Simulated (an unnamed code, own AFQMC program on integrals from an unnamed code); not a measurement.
**WCH2 (singlet): quantum Monte Carlo beside coupled cluster at distance W1–C2 = 4.061 Å, def2-SVP**

How near does AFQMC come to the top of the ladder for WCH2 (singlet)?

Method: def2-SVP, frozen cores; program: unnamed code, Gaussian basis, and an in-house AFQMC program on its integrals; all values are calculated.

The runs, in order: CCSD(T) on RHF; PBE (unrestricted); r2SCAN (unrestricted); PBE0 (unrestricted); Phaseless AFQMC, CISD trial on RHF; UHF; CCSDT(Q) on UHF.

17 further runs of the same task are left out: 4 for a known fault of the program, 13 that didn't finish.

**1. The system**

The geometry derives from a PBE0/def2-TZVP stationary point (not a proven minimum). One bond is set to the value named and the two fragments are kept rigid. No spin-orbit coupling is included. Elements past krypton take def2 core potentials.

4 atoms, charge 0, spin multiplicity 1.

Atoms are counted from 1 here; the program's logs count them from 0.

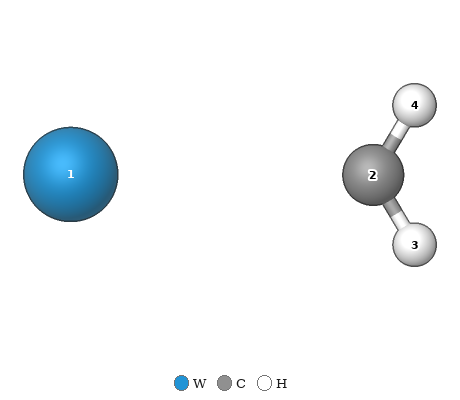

The geometry (tungsten blue, carbon grey, hydrogen white); atoms are numbered from 1 in the order of the file.

**2. CCSD(T) on RHF**

in.yaml

```yaml
crystal:
  periodic: [false, false, false]
  atoms:
    - {symbol: W, position_ang: [0.000000, 0.000000, 3.323101]}
    - {symbol: C, position_ang: [0.000000, 0.000000, -0.737899]}
    - {symbol: H, position_ang: [0.000000, -0.938755, -1.292601]}
    - {symbol: H, position_ang: [0.000000, 0.938755, -1.292601]}
basis:
  gaussian: {orbitals: def2-SVP}
magnetization: {spin_polarized: false}
correlation: {method: ccsd_t, electrons: outside_noble_gas, hamiltonian_folder: ham}
```

On the command line:

```bash
$ dft run in.yaml --threads 1 --pin off --events-out ev --progress --plain --max-ram 16896MiB --backend cuda --devices 0, --max-vram 18GiB
```

Standard output, shortened:

```text
Functional definition: HF
  name "HF"
  cite "Fock, Z. Phys. 61, 126 (1930) doi:10.1007/BF01340294"
  parent pbe
[...]
571 factors; integrals over basis functions are off by at most 5.7e-4 eV
[...]
mean field -2858.16522867 eV, -105.0356348196 hartree, gradient 1.5e-10 eV, S^2 0.000000; 36 other end points of the search recorded, 0 dependent functions left out; unrestricted orbitals would lower it
[...]
determinant -2858.16522867 eV, -105.0356348196 hartree, with singles and doubles -2864.73138650 eV, -105.2769366693 hartree
determinant -2858.14697829 eV, -105.0349641305 hartree, with singles and doubles -2864.71288712 eV, -105.2762568296 hartree
determinant -2858.14283919 eV, -105.0348120214 hartree, with singles and doubles -2864.71032148 eV, -105.2761625439 hartree
determinant -2858.08138392 eV, -105.0325535819 hartree, with singles and doubles -2864.65143001 eV, -105.2739983223 hartree
determinant -2858.08136538 eV, -105.0325529007 hartree, with singles and doubles -2864.65140227 eV, -105.2739973030 hartree
determinant -2857.42744483 eV, -105.0085217637 hartree, with singles and doubles -2864.19359671 eV, -105.2571732591 hartree
determinant -2857.42285666 eV, -105.0083531514 hartree, with singles and doubles -2864.19185606 eV, -105.2571092914 hartree
determinant -2857.39749157 eV, -105.0074210018 hartree, with singles and doubles -2864.18931740 eV, -105.2570159972 hartree
[...]
determinant -2858.16522867 eV, -105.0356348196 hartree, with singles and doubles -2864.75639399 eV, -105.2778556776 hartree
determinant -2858.14697829 eV, -105.0349641305 hartree, with singles and doubles -2864.73881032 eV, -105.2772094897 hartree
determinant -2858.14283919 eV, -105.0348120214 hartree, with singles and doubles -2864.73483194 eV, -105.2770632869 hartree
determinant -2858.08138392 eV, -105.0325535819 hartree, with singles and doubles -2864.67773857 eV, -105.2749651440 hartree
determinant -2858.08136538 eV, -105.0325529007 hartree, with singles and doubles -2864.67771161 eV, -105.2749641533 hartree
determinant -2857.42744483 eV, -105.0085217637 hartree, with singles and doubles -2864.23303519 eV, -105.2586225964 hartree
determinant -2857.42285666 eV, -105.0083531514 hartree, with singles and doubles -2864.22323683 eV, -105.2582625134 hartree
determinant -2857.39749157 eV, -105.0074210018 hartree, with singles and doubles -2864.22136032 eV, -105.2581935528 hartree
unrestricted determinant -2861.43325305 eV, -105.1557325004 hartree, S^2 3.4953
5 core orbitals not correlated: weight in the atoms' cores, before any rotation towards them, 1.000 or more for the frozen orbitals, at most 0.000 for the correlated occupied ones
reference -2858.16522867 eV, -105.0356348196 hartree; 6, 6 occupied and 45, 45 virtual orbitals, 571 factors
second order -5.26365241 eV of doubles, -0.00000000 eV of singles
cycle   1  -6.59116672 eV  change   -1.4e-6 eV  update   6.9e-6
cycle   2  -6.59116850 eV  change   -1.8e-6 eV  update   6.3e-6
perturbative correction -0.28814262 eV, -0.0105890458 hartree
Total energy: -2865.04453978 eV, -105.2884448401 hartree
```

Wall time 1.9 min (1 × NVIDIA H100 80GB HBM3 with 1 thread of AMD EPYC 7R13 (Zen 3), shared host); peak host memory 1.6 GiB.

From the report: correlation -6.8793 eV; T1 0.014; largest double amplitude 0.10.

This run also writes the integrals to the folder ham.

**3. PBE (unrestricted)**

in.yaml, as its differences from that of step 2:

```diff
@@ -9,3 +9,4 @@
   gaussian: {orbitals: def2-SVP}
-magnetization: {spin_polarized: false}
-correlation: {method: ccsd_t, electrons: outside_noble_gas, hamiltonian_folder: ham}
+magnetization: {spin_polarized: true, initial_magnetization: 0}
+hamiltonian: {xc: {name: PBE}}
+output: {orbitals: {seedname: orbitals}}
```

On the command line:

```bash
$ dft run in.yaml --threads 1 --pin off --events-out ev --progress --plain --max-ram 5632MiB --backend cpu
```

Standard output, shortened:

```text
Functional definition: PBE
  name "PBE"
  cite "Perdew, Burke & Ernzerhof, Phys. Rev. Lett. 77, 3865 (1996) doi:10.1103/PhysRevLett.77.3865"
  parent pbe
[...]
581 factors; their error is unknown
[...]
mean field -2883.70545229 eV, -105.9742207260 hartree, gradient 2.4e-6 eV, S^2 3.463843; 28 other end points of the search recorded, 0 dependent functions left out
reference -2883.70548913 eV, -105.9742220799 hartree; 11, 11 occupied and 45, 45 virtual orbitals, 581 factors
Total energy: -2883.70548913 eV, -105.9742220799 hartree
```

It took 2.6 min on 1 thread of AMD EPYC 7R13 (Zen 3), shared host; peak memory 1.6 GiB.

From the report: ⟨S²⟩ of the determinant 3.464 (pure singlet: 0.00). The determinant is far from a pure spin state, so its energy mixes those of several spin states (harmless only where they are near-degenerate, as at dissociation).

**4. r2SCAN (unrestricted)**

in.yaml, as its differences from that of step 3:

```diff
@@ -10,3 +10,2 @@
 magnetization: {spin_polarized: true, initial_magnetization: 0}
-hamiltonian: {xc: {name: PBE}}
-output: {orbitals: {seedname: orbitals}}
+hamiltonian: {xc: {name: r2SCAN}}
```

Launched as before.

Standard output:

```text
Functional definition: r2SCAN
  name "r2SCAN"
  cite "Furness, Kaplan, Ning, Perdew & Sun, J. Phys. Chem. Lett. 11, 8208 (2020) doi:10.1021/acs.jpclett.0c02405"
  cite "Furness, Kaplan, Ning, Perdew & Sun, J. Phys. Chem. Lett. 11, 9248 (2020) doi:10.1021/acs.jpclett.0c03077"
  parent r2scan
  parameter k0 = 0.174
  parameter k1 = 0.065
  parameter a1 = 4.9479
  exchange = r2scan_x(k0 = k0, k1 = k1, a1 = a1)
  correlation = r2scan_c
581 factors; their error is unknown
mean field evaluation 1: about -2839.9047 eV, gradient 5.6e1 eV
mean field evaluation 2: about -2439.0039 eV, gradient 1.3e2 eV
mean field evaluation 4: about -2844.2571 eV, gradient 4.9e1 eV
mean field evaluation 8: about -2844.2588 eV, gradient 4.9e1 eV
mean field evaluation 16: about -2881.5317 eV, gradient 2.8e0 eV
mean field evaluation 32: about -2884.4012 eV, gradient 1.9e-2 eV
mean field evaluation 64: about -2839.6023 eV, gradient 3.7e1 eV
mean field evaluation 96: about -2884.9988 eV, gradient 2.6e-2 eV
mean field evaluation 128: about -2885.0070 eV, gradient 2.6e-1 eV
mean field evaluation 160: about -2885.0078 eV, gradient 2.6e-1 eV
mean field evaluation 192: about -2885.0085 eV, gradient 4.2e-2 eV
mean field evaluation 224: about -2885.0084 eV, gradient 1.9e-2 eV
mean field evaluation 256: about -2883.7678 eV, gradient 3.1e0 eV
mean field evaluation 288: about -2884.4136 eV, gradient 3.4e-3 eV
mean field evaluation 320: about -2884.3983 eV, gradient 1.5e-1 eV
mean field evaluation 352: about -2884.4104 eV, gradient 1.9e-2 eV
mean field evaluation 384: about -2883.9933 eV, gradient 1.2e-2 eV
mean field evaluation 416: about -2884.8878 eV, gradient 2.2e0 eV
mean field evaluation 448: about -2884.9179 eV, gradient 1.7e-1 eV
mean field evaluation 480: about -2885.0085 eV, gradient 3.5e-3 eV
mean field evaluation 512: about -2884.9990 eV, gradient 1.9e-1 eV
mean field evaluation 544: about -2885.0086 eV, gradient 5.3e-5 eV
mean field evaluation 576: about -2882.8735 eV, gradient 2.5e0 eV
mean field evaluation 608: about -2883.2171 eV, gradient 6.6e-3 eV
mean field evaluation 640: about -2884.3475 eV, gradient 4.8e0 eV
mean field evaluation 672: about -2883.0592 eV, gradient 1.1e1 eV
mean field evaluation 704: about -2882.8512 eV, gradient 1.1e1 eV
mean field evaluation 736: about -2884.9031 eV, gradient 9.0e-3 eV
mean field evaluation 768: about -2885.0016 eV, gradient 7.1e-1 eV
mean field evaluation 800: about -2885.0024 eV, gradient 7.0e-2 eV
mean field evaluation 832: about -2884.9486 eV, gradient 2.0e-1 eV
mean field evaluation 864: about -2884.9897 eV, gradient 1.3e-1 eV
Error: SIGTERM received: run cancelled behind 889 evaluations of the mean field
```

Wall time 5 min (1 thread of AMD EPYC 7R13 (Zen 3), shared host).

The run was cut at its time limit; it gives no energy for the table.

**5. PBE0 (unrestricted)**

in.yaml, as its differences from that of step 4:

```diff
@@ -10,2 +10,3 @@
 magnetization: {spin_polarized: true, initial_magnetization: 0}
-hamiltonian: {xc: {name: r2SCAN}}
+hamiltonian: {xc: {name: PBE0}}
+output: {orbitals: {seedname: orbitals}}
```

Same command.

Standard output, shortened:

```text
Functional definition: PBE0
  name "PBE0"
  cite "Adamo & Barone, J. Chem. Phys. 110, 6158 (1999) doi:10.1063/1.478522"
  cite "Perdew, Burke & Ernzerhof, Phys. Rev. Lett. 77, 3865 (1996) doi:10.1103/PhysRevLett.77.3865"
  parent pbe
[...]
621 factors; their error is unknown
[...]
mean field -2882.82672036 eV, -105.9419279233 hartree, gradient 1.4e-6 eV, S^2 3.512300; 27 other end points of the search recorded, 0 dependent functions left out
reference -2882.82674803 eV, -105.9419289400 hartree; 11, 11 occupied and 45, 45 virtual orbitals, 621 factors
Total energy: -2882.82674803 eV, -105.9419289400 hartree
```

Wall time 4.6 min (1 thread of AMD EPYC 7R13 (Zen 3), shared host); peak memory 1.6 GiB.

From the report: ⟨S²⟩ of the determinant 3.512 (pure singlet: 0.00). The determinant is far from a pure spin state, so its energy mixes those of several spin states (harmless only where they are near-degenerate, as at dissociation).

**6. Phaseless AFQMC, CISD trial on RHF**

It reads the integrals that the CCSD(T) run on this determinant wrote.

On the command line:

```bash
$ afqmc ham --method phaseless --trial cisd --walkers 4000 --populations 20 --least-time 60 --time-step 0.005 --steps-per-block 50 --equilibration-blocks 40 --max-blocks 4000 --target-error 0.00042 --factor-cut 1e-05 --seed 6469 --release-times 0.24,0.5,1,1.5 --release-step 0.02 --release-every 3 --taylor-order 6
```

Standard output:

```text
orbitals 51  electrons 6 6  factors 396 of 571
reference energy -105.03563482 Eh
CCSD correlation -0.24222153 Eh in 34 cycles, weight of the determinant in the CISD state 0.7823
energy of the start -105.277847 Eh
 block  time / (1/Eh)  mean weight  energy / Eh
     1     0.250  1.0000  -105.273439
     2     0.500  1.0002  -105.274479
     3     0.750  0.9998  -105.276242
     4     1.000  1.0000  -105.278039
     5     1.250  1.0001  -105.279188
     6     1.500  1.0000  -105.280084
     7     1.750  1.0000  -105.281039
     8     2.000  1.0000  -105.281607
     9     2.250  1.0001  -105.282341
    10     2.500  1.0001  -105.283289
    11     2.750  1.0001  -105.283441
    13     3.250  1.0001  -105.283810
    15     3.750  0.9996  -105.283508
    17     4.250  0.9997  -105.284806
    19     4.750  1.0001  -105.285142
    21     5.250  0.9999  -105.285616
    23     5.750  0.9996  -105.285930
    25     6.250  1.0001  -105.286090
    27     6.750  1.0004  -105.287242
    29     7.250  0.9997  -105.288354
    31     7.750  0.9999  -105.288065
    33     8.250  1.0001  -105.287936
    35     8.750  0.9998  -105.288485
    37     9.250  1.0001  -105.288788
    39     9.750  0.9999  -105.289171
    41    10.250  0.9997  -105.290009
    43    10.750  0.9997  -105.289863
    45    11.250  0.9992  -105.289458
    47    11.750  1.0001  -105.289190
    49    12.250  0.9999  -105.289092
    51    12.750  0.9998  -105.288298
    53    13.250  0.9996  -105.290557
    55    13.750  0.9998  -105.290639
    57    14.250  0.9998  -105.292115
    59    14.750  1.0002  -105.289068
    61    15.250  1.0002  -105.290802
    63    15.750  1.0004  -105.291065
    65    16.250  0.9998  -105.289954
    67    16.750  1.0001  -105.290895
    69    17.250  0.9995  -105.290084
    71    17.750  1.0002  -105.290064
    73    18.250  1.0000  -105.289605
    75    18.750  0.9993  -105.289897
    77    19.250  1.0005  -105.289506
    79    19.750  1.0000  -105.291517
    81    20.250  1.0005  -105.290653
    83    20.750  1.0002  -105.292057
    85    21.250  1.0000  -105.290833
    87    21.750  0.9994  -105.290314
    89    22.250  0.9995  -105.288851
error from the spread of 20 populations
released: time / (1/Eh)  energy / Eh  error  mean overlap
  0.24  -105.290675  0.000411  1.0020
  0.50  -105.291392  0.000282  1.0005
  1.00  -105.291685  0.000398  0.9954
  1.50  -105.292534  0.000556  0.9893
energy -105.290286 +/- 0.000301 Eh
```

Hardware: 1 × NVIDIA H100 80GB HBM3 with 2 threads of AMD EPYC 7R13 (Zen 3), shared host.

Energy -2865.0946 ± 0.0082 eV. Caveats: constraint bias not in the error.

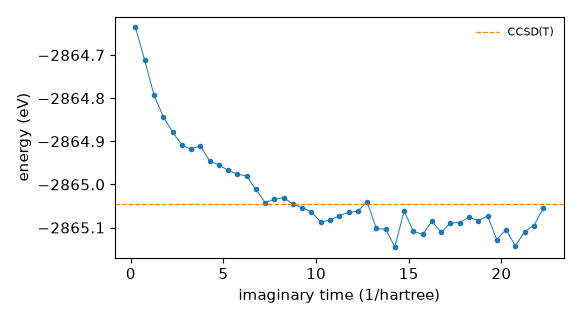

Block energies along the walk.

**7. UHF**

in.yaml, as its differences from that of step 5:

```diff
@@ -10,3 +10,3 @@
 magnetization: {spin_polarized: true, initial_magnetization: 0}
-hamiltonian: {xc: {name: PBE0}}
+hamiltonian: {xc: hf}
 output: {orbitals: {seedname: orbitals}}
```

On the command line:

```bash
$ dft run in.yaml --threads 1 --pin off --events-out ev --progress --plain --max-ram 16896MiB --backend cuda --devices 0, --max-vram 18GiB
```

Standard output, shortened:

```text
Functional definition: HF
  name "HF"
  cite "Fock, Z. Phys. 61, 126 (1930) doi:10.1007/BF01340294"
  parent pbe
[...]
571 factors; integrals over basis functions are off by at most 5.7e-4 eV
[...]
mean field -2861.43335816 eV, -105.1557363633 hartree, gradient 3.9e-6 eV, S^2 3.495283; 28 other end points of the search recorded, 0 dependent functions left out
reference -2861.43335816 eV, -105.1557363633 hartree; 11, 11 occupied and 45, 45 virtual orbitals, 571 factors
Total energy: -2861.43335816 eV, -105.1557363633 hartree
```

Wall time 45 s (1 × NVIDIA H100 80GB HBM3 with 1 thread of AMD EPYC 7R13 (Zen 3), shared host); peak host memory 1.6 GiB.

From the report: ⟨S²⟩ of the determinant 3.495 (pure singlet: 0.00). The determinant is far from a pure spin state, so its energy mixes those of several spin states (harmless only where they are near-degenerate, as at dissociation).

[end of part 1 of 2]
